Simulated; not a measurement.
# C3H9GeN: one molecule under many settings, part 2 of 2

Gaussian basis; the settings change from run to run. Earlier steps stand in the parts before.

**7. wPBEh/def2-TZVPD**

This run has a point charge of 0.50 e beside it.

Input file in.yaml:

```yaml
crystal:
  periodic: [false, false, false]
  atoms:
    - {symbol: C, position_ang: [0.020435, 0.596802, -2.628725]}
    - {symbol: C, position_ang: [-0.577022, 0.093204, -1.558366]}
    - {symbol: C, position_ang: [-0.226440, 0.452671, -0.151863]}
    - {symbol: N, position_ang: [0.130431, -0.734844, 0.606383]}
    - {symbol: Ge, position_ang: [0.258855, -0.604474, 2.436538]}
    - {symbol: H, position_ang: [-0.265001, 0.303828, -3.632372]}
    - {symbol: H, position_ang: [0.817052, 1.329376, -2.536687]}
    - {symbol: H, position_ang: [-1.362749, -0.650849, -1.667889]}
    - {symbol: H, position_ang: [-1.104398, 0.903670, 0.328957]}
    - {symbol: H, position_ang: [0.556638, 1.227124, -0.161657]}
    - {symbol: H, position_ang: [0.910762, -1.215768, 0.179251]}
    - {symbol: H, position_ang: [1.274550, 0.467140, 2.903317]}
    - {symbol: H, position_ang: [0.689027, -1.982937, 2.957856]}
    - {symbol: H, position_ang: [-1.134940, -0.214043, 2.954154]}
basis:
  gaussian: {orbitals: def2-TZVPD, point_charges: [{charge: 0.50, position_ang: [4.006, -0.665, 0.284]}]}
hamiltonian: {xc: {name: wPBEh}}
output: {forces: true}
```

Command:

```console
dft run in.yaml --threads 4 --pin off --events-out ev --progress --plain --max-ram 11315MiB
```

The log of the run (excerpt; [...] marks lines left out):

```text
Functional definition: wPBEh
  name "wPBEh"
  cite "Heyd, Scuseria & Ernzerhof, J. Chem. Phys. 118, 8207 (2003) doi:10.1063/1.1564060"
  cite "Krukau, Vydrov, Izmaylov & Scuseria, J. Chem. Phys. 125, 224106 (2006) doi:10.1063/1.2404663"
  cite "Heyd & Scuseria, J. Chem. Phys. 120, 7274 (2004) doi:10.1063/1.1668634"
  cite "Ernzerhof & Perdew, J. Chem. Phys. 109, 3313 (1998) doi:10.1063/1.476928"
  cite "Perdew, Burke & Ernzerhof, Phys. Rev. Lett. 77, 3865 (1996) doi:10.1103/PhysRevLett.77.3865"
  parent pbe
[...]
1586 factors; their error is unknown
218 factors; integrals over basis functions are off by at most 3.6e-7 eV
[...]
mean field -61254.26823437 eV, -2251.0528379788 hartree, gradient 2.7e-5 eV, S^2 0.000000; 0 other end points of the search recorded, 0 dependent functions left out
[...]
Atom 4 at     0.258855    -0.604474     2.436538 Å, force    -0.255367    -0.038223     0.274873 eV/Å
Atom 5 at    -0.265001     0.303828    -3.632372 Å, force     0.002754     0.017995     0.013560 eV/Å
Atom 6 at     0.817052     1.329376    -2.536687 Å, force    -0.019414     0.035767    -0.014575 eV/Å
Atom 7 at    -1.362749    -0.650849    -1.667889 Å, force    -0.004492     0.028313     0.001090 eV/Å
Atom 8 at    -1.104398     0.903670     0.328957 Å, force     0.032875    -0.013187     0.006740 eV/Å
Atom 9 at     0.556638     1.227124    -0.161657 Å, force    -0.021549     0.028709     0.007444 eV/Å
Atom 10 at     0.910762    -1.215768     0.179251 Å, force    -0.106562    -0.120401    -0.077654 eV/Å
Atom 11 at     1.274550     0.467140     2.903317 Å, force     0.075525     0.024520    -0.031093 eV/Å
Atom 12 at     0.689027    -1.982937     2.957856 Å, force     0.044135    -0.002855    -0.028486 eV/Å
Atom 13 at    -1.134940    -0.214043     2.954154 Å, force     0.072511    -0.001992    -0.024257 eV/Å
Dipole moment:    -0.089639     0.079687    -0.026471 e Å
```

Run time: 9.5 s. Hardware: 4 threads of Intel Xeon Platinum 8259CL at 2.50GHz, shared host; peak memory 1.1 GiB.

Largest force 0.377 eV/Å, dipole 0.59 D.

**8. PBE-QIDH/aug-cc-pVTZ**

in.yaml: that of step 7 with these lines changed.

```diff
@@ -18,4 +18,3 @@
 basis:
-  gaussian: {orbitals: def2-TZVPD, point_charges: [{charge: 0.50, position_ang: [4.006, -0.665, 0.284]}]}
-hamiltonian: {xc: {name: wPBEh}}
-output: {forces: true}
+  gaussian: {orbitals: aug-cc-pVTZ}
+hamiltonian: {xc: {name: PBE-QIDH}}
```

Launched as before.

The log of the run (excerpt; [...] marks lines left out):

```text
Functional definition: PBE-QIDH
  name "PBE-QIDH"
  cite "Brémond, Sancho-García, Pérez-Jiménez & Adamo, J. Chem. Phys. 141, 031101 (2014) doi:10.1063/1.4890314"
  cite "Perdew, Burke & Ernzerhof, Phys. Rev. Lett. 77, 3865 (1996) doi:10.1103/PhysRevLett.77.3865"
[...]
2559 factors; integrals over basis functions are off by at most 1.2e-3 eV
[...]
mean field -61235.54209790 eV, -2250.3646651567 hartree, gradient 5.8e-6 eV, S^2 0.000000; 0 other end points of the search recorded, 0 dependent functions left out
13 core orbitals not correlated: weight in the atoms' cores, before any rotation towards them, 1.000 or more for the frozen orbitals, at most 0.000 for the correlated occupied ones
reference -61235.54212108 eV, -2250.3646660086 hartree; 20, 20 occupied and 417, 417 virtual orbitals, 2559 factors
second order -29.00736574 eV of doubles, -0.00000000 eV of singles
Total energy: -61245.21124300 eV, -2250.7199996850 hartree
```

It took 32 s on 4 threads of Intel Xeon Platinum 8259CL at 2.50GHz, shared host; peak memory 3 GiB.

**9. r2SCAN0/cc-pVDZ**

Options: charge -1, multiplicity 2, atoms shaken by 0.15 Å, a grid of angular degree 11.

Input file in.yaml:

```yaml
crystal:
  periodic: [false, false, false]
  atoms:
    - {symbol: C, position_ang: [-0.126673, 0.682383, -2.670967]}
    - {symbol: C, position_ang: [-0.571780, 0.078552, -1.396170]}
    - {symbol: C, position_ang: [-0.359856, 0.346298, -0.011509]}
    - {symbol: N, position_ang: [0.043776, -0.578856, 0.503469]}
    - {symbol: Ge, position_ang: [0.137086, -0.946529, 2.568547]}
    - {symbol: H, position_ang: [-0.193599, 0.217357, -3.724578]}
    - {symbol: H, position_ang: [0.942068, 1.345243, -2.450989]}
    - {symbol: H, position_ang: [-1.374767, -0.467737, -1.540977]}
    - {symbol: H, position_ang: [-1.084433, 0.905912, 0.257187]}
    - {symbol: H, position_ang: [0.523114, 1.253936, -0.243318]}
    - {symbol: H, position_ang: [0.735654, -1.192820, 0.235023]}
    - {symbol: H, position_ang: [1.032229, 0.463208, 2.761956]}
    - {symbol: H, position_ang: [0.735336, -1.946660, 3.075947]}
    - {symbol: H, position_ang: [-1.048433, -0.395289, 2.920638]}
basis:
  gaussian: {orbitals: cc-pVDZ, final_grid: {core_spheres: 5, valence_spheres: 4, degree: 11}}
total_charge: -1
magnetization: {spin_polarized: true, initial_magnetization: 1}
hamiltonian: {xc: {name: r2SCAN0}}
output: {forces: true}
```

The command is unchanged.

The log of the run (excerpt; [...] marks lines left out):

```text
Functional definition: r2SCAN0
  name "r2SCAN0"
  cite "Bursch, Neugebauer, Ehlert & Grimme, J. Chem. Phys. 156, 134105 (2022) doi:10.1063/5.0086040"
  cite "Furness, Kaplan, Ning, Perdew & Sun, J. Phys. Chem. Lett. 11, 8208 (2020) doi:10.1021/acs.jpclett.0c02405"
  cite "Furness, Kaplan, Ning, Perdew & Sun, J. Phys. Chem. Lett. 11, 9248 (2020) doi:10.1021/acs.jpclett.0c03077"
  parent r2scan
[...]
1244 factors; integrals over basis functions are off by at most 1.3e-3 eV
[...]
mean field -61250.97581230 eV, -2250.9318436994 hartree, gradient 6.6e-5 eV, S^2 0.767731; 4 other end points of the search recorded, 0 dependent functions left out
[...]
reference -61250.97582122 eV, -2250.9318440271 hartree; 34, 33 occupied and 94, 95 virtual orbitals, 1244 factors
Total energy: -61250.97582122 eV, -2250.9318440271 hartree
[...]
Atom 4 at     0.137086    -0.946529     2.568547 Å, force     0.877675     6.863159    -4.842690 eV/Å
Atom 5 at    -0.193599     0.217357    -3.724578 Å, force    -0.183840     0.528512     1.761549 eV/Å
Atom 6 at     0.942068     1.345243    -2.450989 Å, force    -3.069592    -1.645321    -0.970863 eV/Å
Atom 7 at    -1.374767    -0.467737    -1.540977 Å, force    -4.367579    -3.828536    -0.850641 eV/Å
Atom 8 at    -1.084433     0.905912     0.257187 Å, force    -6.014962     3.954911     3.395844 eV/Å
Atom 9 at     0.523114     1.253936    -0.243318 Å, force    -0.796757     0.255699     0.806096 eV/Å
Atom 10 at     0.735654    -1.192820     0.235023 Å, force     1.475770    -0.857156    -1.639576 eV/Å
Atom 11 at     1.032229     0.463208     2.761956 Å, force    -0.276567    -1.260281     0.021923 eV/Å
Atom 12 at     0.735336    -1.946660     3.075947 Å, force     3.555190    -6.251986     3.768414 eV/Å
Atom 13 at    -1.048433    -0.395289     2.920638 Å, force    -4.169229     1.117190     1.511144 eV/Å
Dipole moment:    -0.141518    -0.665512     0.525192 e Å
```

It took 6.5 s on 4 threads of Intel Xeon Platinum 8259CL at 2.50GHz, shared host; peak memory 0.42 GiB.

Largest force 24.024 eV/Å, ⟨S²⟩ 0.768.

**10. r2SCAN50/cc-pVTZ**

Set apart from the defaults: atoms shaken by 0.15 Å, density fitting with cc-pVTZ-jkfit, D3(BJ) dispersion.

Input file in.yaml:

```yaml
crystal:
  periodic: [false, false, false]
  atoms:
    - {symbol: C, position_ang: [-0.012148, 0.501720, -2.813975]}
    - {symbol: C, position_ang: [-0.388572, -0.247468, -1.398518]}
    - {symbol: C, position_ang: [-0.226549, 0.639084, 0.128689]}
    - {symbol: N, position_ang: [0.074231, -0.997805, 0.589809]}
    - {symbol: Ge, position_ang: [0.332149, -0.459578, 2.538145]}
    - {symbol: H, position_ang: [-0.299928, 0.264382, -3.654850]}
    - {symbol: H, position_ang: [0.927012, 1.150933, -2.478588]}
    - {symbol: H, position_ang: [-1.142406, -0.338239, -1.908023]}
    - {symbol: H, position_ang: [-0.989149, 0.933154, 0.251844]}
    - {symbol: H, position_ang: [0.421494, 1.036868, -0.136734]}
    - {symbol: H, position_ang: [0.921019, -1.506724, 0.164360]}
    - {symbol: H, position_ang: [1.172732, 0.279583, 2.771653]}
    - {symbol: H, position_ang: [0.928846, -1.858185, 2.943389]}
    - {symbol: H, position_ang: [-1.072171, -0.411864, 2.927362]}
basis:
  gaussian: {orbitals: cc-pVTZ, fitting: {mean_field: cc-pVTZ-jkfit}}
hamiltonian: {xc: {name: r2SCAN50}, dispersion: d3bj}
output: {forces: true}
```

The command is unchanged.

The log of the run (excerpt; [...] marks lines left out):

```text
Warning: the engine holds no damping parameters fitted to this dispersion correction and functional, so the run takes those fitted to r2scan50 beside the three-body term, which d3bj leaves out (hamiltonian.dispersion, under Limitations)
Functional definition: r2SCAN50
  name "r2SCAN50"
  cite "Bursch, Neugebauer, Ehlert & Grimme, J. Chem. Phys. 156, 134105 (2022) doi:10.1063/5.0086040"
  cite "Furness, Kaplan, Ning, Perdew & Sun, J. Phys. Chem. Lett. 11, 8208 (2020) doi:10.1021/acs.jpclett.0c02405"
  cite "Furness, Kaplan, Ning, Perdew & Sun, J. Phys. Chem. Lett. 11, 9248 (2020) doi:10.1021/acs.jpclett.0c03077"
  parent r2scan
[...]
793 factors; integrals over basis functions are off by at most 7.3e-1 eV
[...]
mean field -61246.43738010 eV, -2250.7650593925 hartree, gradient 8.7e-5 eV, S^2 0.000000; 0 other end points of the search recorded, 0 dependent functions left out
[...]
reference -61246.43738879 eV, -2250.7650597119 hartree; 33, 33 occupied and 256, 256 virtual orbitals, 793 factors
[...]
Atom 3 at     0.074231    -0.997805     0.589809 Å, force     0.664866     3.148484     3.731872 eV/Å
Atom 4 at     0.332149    -0.459578     2.538145 Å, force   -10.408043   -14.554415    -5.921441 eV/Å
Atom 5 at    -0.299928     0.264382    -3.654850 Å, force    -2.614153    -2.626051    -8.324602 eV/Å
Atom 6 at     0.927012     1.150933    -2.478588 Å, force    -2.285208    -1.009308    -2.308627 eV/Å
Atom 7 at    -1.142406    -0.338239    -1.908023 Å, force   -10.232929    -3.381635    -2.724637 eV/Å
Atom 8 at    -0.989149     0.933154     0.251844 Å, force   -18.002154     6.634773     4.055806 eV/Å
Atom 9 at     0.421494     1.036868    -0.136734 Å, force    18.675906    12.070041    -5.798418 eV/Å
Atom 10 at     0.921019    -1.506724     0.164360 Å, force    -1.589639     2.391856     0.753111 eV/Å
Atom 11 at     1.172732     0.279583     2.771653 Å, force    11.757567    11.459543     3.184865 eV/Å
Atom 12 at     0.928846    -1.858185     2.943389 Å, force    -0.356256     0.527353     0.526819 eV/Å
Atom 13 at    -1.072171    -0.411864     2.927362 Å, force    -0.946572     0.538295     0.514651 eV/Å
Dipole moment:     0.135388     0.456178     0.176922 e Å
```

Wall time 7 s (4 threads of Intel Xeon Platinum 8259CL at 2.50GHz, shared host); peak memory 0.62 GiB.

Largest force 25.975 eV/Å, dipole 2.44 D.

**11. All runs side by side**

```tsv
level	charge	multiplicity	geometry	functions	energy (eV)	time
BLYP/aug-cc-pVDZ	1	2	relaxed	209	-61255.807	27 s
PBEsol/ANO-RCC-VTZP	0	1	shaken	289	-61779.260	2.2 min
SVWN5/6-31G*	0	1	shaken	113	-61125.462	1.1 s
HSE06/def2-TZVPP	0	3	shaken	298	-61246.104	12 s
SPW92/aug-pcseg-2	0	1	shaken	450	-61138.897	7 s
wPBEh/def2-TZVPD	0	1	relaxed, point charge	283	-61254.268	9.5 s
PBE-QIDH/aug-cc-pVTZ	0	1	relaxed	450	-61245.211	32 s
r2SCAN0/cc-pVDZ	-1	2	shaken	128	-61250.976	6.5 s
r2SCAN50/cc-pVTZ	0	1	shaken	289	-61246.543	7 s
```

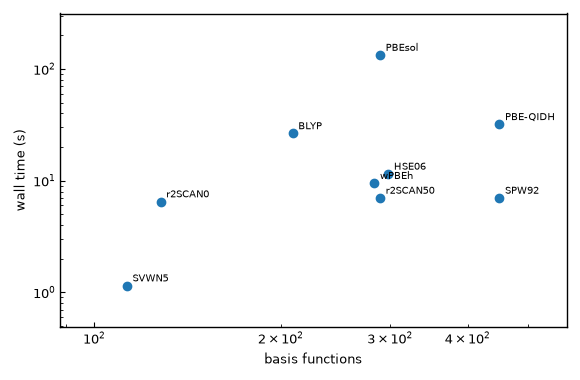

Wall time against the number of basis functions (shared host).

**12. Outcome**

What follows sums up all 2 parts.

```
quantity                         value
    runs                             9
quickest           SVWN5/6-31G*, 1.1 s
 slowest  PBEsol/ANO-RCC-VTZP, 2.2 min
```

What this shows: The runs differ in state or geometry as well as level, so their energies can't be set against each other. Run time spans a factor of 116, from SVWN5/6-31G* to PBEsol/ANO-RCC-VTZP. The jobs differ in tasks and options as well as level.
